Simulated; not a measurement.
# Resistivity of Ti from phonon scattering

Ti (space group Fm3̄m, No. 225); a = 4.056 Å. Computed with PBEsol: phonons by linear response on 6 × 6 × 6 wavevectors and couplings interpolated to a 24 × 24 × 24 mesh, at the computed lattice constants.

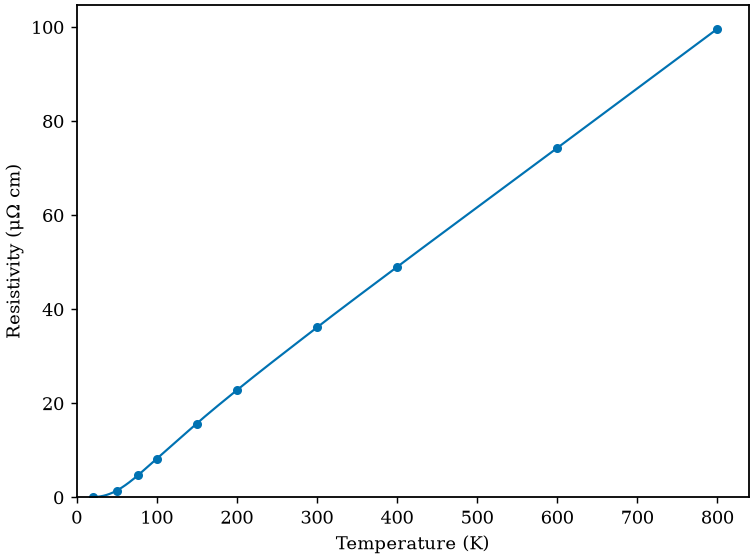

At 300 K scattering by phonons gives 36.1 μΩ cm. Above room temperature the resistivity rises as T to the power 1.03, in proportion to T, as the number of phonons does. Between 20 and 50 K the resistivity rises as T to the power 4.2: fewer phonons are excited, and those that are scatter electrons through small angles. Between the two finest meshes of electron states the value at 300 K still changes by 2 %. Impurities, defects and surfaces, which add to the resistivity of a real sample, are left out.

Ti normally takes another structure (P6₃/mmc).

The underlying crystal structure is not the ambient form of Ti, or its cell was measured under non-ambient conditions.

Measured cost: 9.6 min on 4 threads of Arm Neoverse V2, shared host (DFPT phonons and electron-phonon coupling, PBEsol, Ti, 1 atom, k-mesh 18×18×18, cutoff 420 eV, q-mesh 6×6×6, dense mesh 24×24×24).
